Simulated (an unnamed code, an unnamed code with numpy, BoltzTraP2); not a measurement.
# BeS: hole mobility, acoustic against temperature, fitted and tested on a withheld row

The database entry behind the starting cell differs from later determinations by our own check (0.1 to 0.3 % short, probably kX units), so it need not match the best structure at ambient conditions.

System: BeS, 1 Be and 1 S in the cell, space group F-43m. Cell as run: a = 3.392, b = 3.392, c = 3.392 Å, angles 60.0, 60.0, 60.0°, 2 atoms. From the study “BeS: polar coupling, polarons and model mobilities”.

Method: DFT LDA, scalar-relativistic, plane waves, PAW (unnamed code). Settings shared by all rows: cutoff 420 eV. The relaxation-time mobilities include in-scattering, computed again from the inputs after a first pass without it. The continuum model cannot tell whether a carrier traps itself on a few atoms, as holes do in many halides and oxides. Two models stand side by side: the polaron model dresses the carrier and counts polar modes alone, while the relaxation-time model keeps the bare mass and adds acoustic and impurity scattering, so their mobilities need not agree. Hellwarth's formula also reads low where kT is well under the phonon energy, by about 3kT/2ħω. These are closed-form models on parabolic, isotropic bands, good for trends.

Models at n = N_ionised = 1e16 cm^-3; no intervalley or optical deformation scattering.

Results; the value marked ? is withheld:

```csv
temperature (K),"hole mobility, acoustic (cm²/Vs)"
100,196000
150,106000
200,69200
300,37700
400,24500
500,?
700,10600
```

Choose a law, fit it, and give the withheld hole mobility, acoustic (temperature = 500 K).

**Law.** Phonon-limited mobilities often follow a power of the temperature over a limited range, a straight line of ln μ against ln T. Only rows from 200 K up are used. In symbols, ln μ = c0 + c1 ln T, with hole mobility, acoustic in cm²/Vs.

**Fit.** Least squares on 4 rows: the means are 5.88617 for ln T and 10.2643 for ln μ; the sums about the means are Sxx = 0.832076 and Sxy = -1.24613. So c1 = Sxy/Sxx = -1.4976 and c0 = 10.2643 − c1 × 5.88617 = 19.08.

```csv
temperature (K),ln T,ln μ,computed,fit,computed − fit
200,5.2983,11.1448,69200,69235.3,-35.3
300,5.7038,10.5374,37700,37721.6,-21.6
400,5.9915,10.1064,24500,24517.2,-17.2
700,6.5511,9.2686,10600,10604.9,-4.9
```

The exponent is c1 = -1.5, so μ goes as T^-1.5 over this range. This recovers the T^(−3/2) law that the deformation-potential formula has built in.

**Prediction.** At temperature = 500 K, ln T = 6.2146, the fit gives ln μ = 9.7730, so the law predicts 17553.6 cm²/Vs. The computed value is 17500 cm²/Vs, 53.6 below the prediction (0.3 % of it). The row lies between fitted rows, so this is an interpolation.

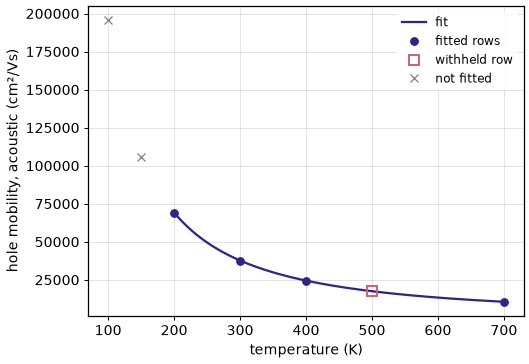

The rows, the fitted law and the withheld row.

Wall times in the study that this comes from, which may hold more runs than are used here (LDA, BeS, 2 atoms), all on 2 threads of Arm Neoverse V2, shared host:

| program | run | k-mesh | cutoff | dense mesh | runs | wall time |
| --- | --- | --- | --- | --- | --- | --- |
| unnamed code | SCF | 6×6×6 | 420 eV | – | 2 | 0.32 to 0.59 s each |
| unnamed code | cell relaxation | 8×8×8 | 420 eV | – | 2 | 1 to 2.2 s each |
| unnamed code | SCF, dense-mesh levels and bands, from a saved state | 8×8×8 | 420 eV | 24×24×24 | 1 | 4.1 s |
| unnamed code | SCF and states at listed k-points, from a saved state | 8×8×8 | 420 eV | – | 1 | 1.4 s |
| BoltzTraP2 | BoltzTraP2 interpolation and integration | – | – | 24×24×24 | 1 | 9 s |
| unnamed code | SCF and states at listed k-points | 6×6×6 | 420 eV | – | 4 | 0.5 to 0.98 s each |
| unnamed code | relaxation of atoms and states at listed k-points | 6×6×6 | 420 eV | – | 2 | 1.6 to 1.7 s each |
| unnamed code | DFPT phonons | 8×8×8 | 420 eV | – | 1 | 7.4 s |

[Launcher and loader lines and one remark on files are left out of these logs.]

[Logs are printed without paths, hosts, clocks, repeated set-up lines and the standing remarks that a program may print on its own settings, such as how far it seeks lower states.]

[Hosts, paths, dates, database ids (printed as entryN), source tags and the programs' standing remarks are cut or masked in the printed files.]
